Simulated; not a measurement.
# CsC₈ seen along its three axes

CsC₈ (space group P6/mmm, No. 191), with a = 4.953 Å and c = 5.935 Å. Cell and atoms were relaxed with PBEsol.

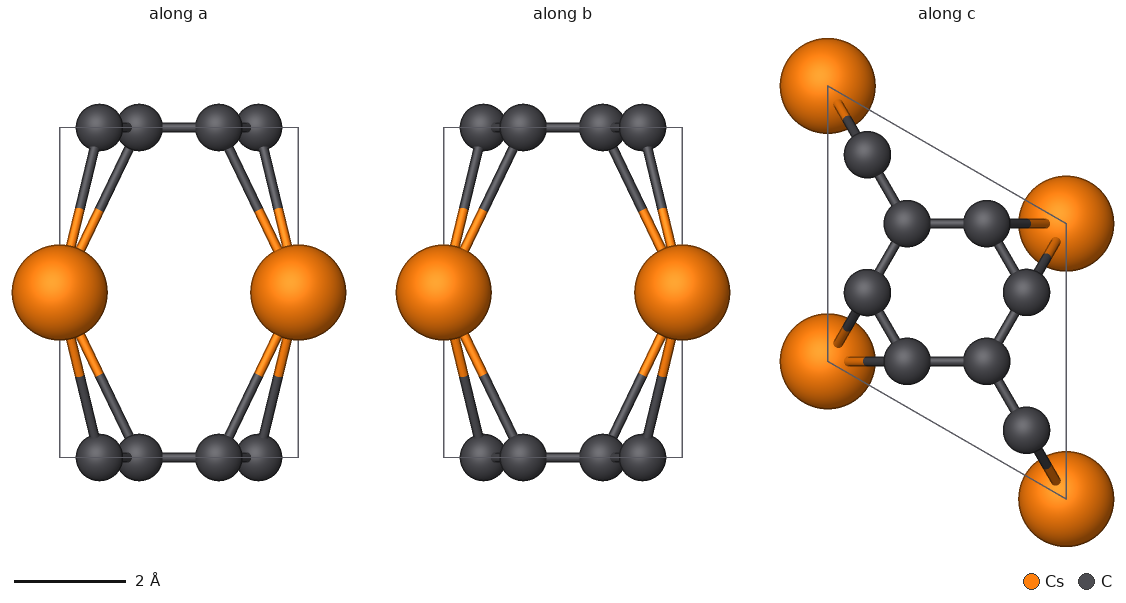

Down c the outline of the cell is a rhombus with angles of 60° and 120°, 4.95 Å on a side. The other two views show the cell's height c = 5.93 Å.

Atoms that lie behind one another merge in such a view: the 20 balls drawn show at 10 places down a, 10 places down b and 12 places down c.

Whether CsC₈ takes this structure at room conditions isn't tested here.

Measured cost: 11 s on 4 threads of Arm Neoverse V2, shared host (cell relaxation, PBEsol, CsC8, 9 atoms, k-mesh 9×9×7, cutoff 420 eV).
